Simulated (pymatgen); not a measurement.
# Li₂MnBr₄: powder lines when the lattice is scaled

Li₂MnBr₄, orthorhombic, space group Cmmm (No. 65); a = 7.771 Å, b = 11.007 Å and c = 3.864 Å (computed by DFT). Kinematic patterns for Mo Kα radiation (0.7107 Å), computed for this cell and for copies with all axes scaled by −1.0 % and +2.0 %.

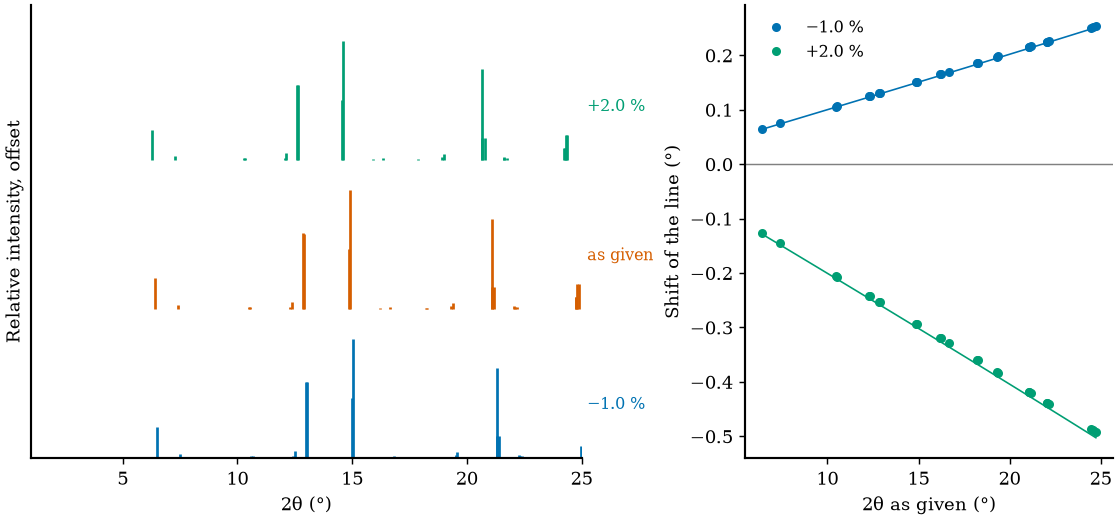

When every axis grows by 2.0 %, (110) at 6.42° moves by −0.13° and (260) at 24.74° by −0.49°. Differentiating Bragg's law gives Δ(2θ) = −2 tan θ · Δd/d (the curves on the right), so the same strain shifts lines at high angles most. That's why lattice constants are best taken from them. The structure is taken as given: this run doesn't tell whether it is the form that the compound takes at room conditions.

Measured cost of the runs behind these results (pymatgen, X-ray powder pattern, Li2MnBr4): 3 runs, 1.7 to 1.8 s each, on 1 thread of Intel Xeon Platinum 8259CL at 2.50GHz (Skylake/Cascade Lake), shared host.
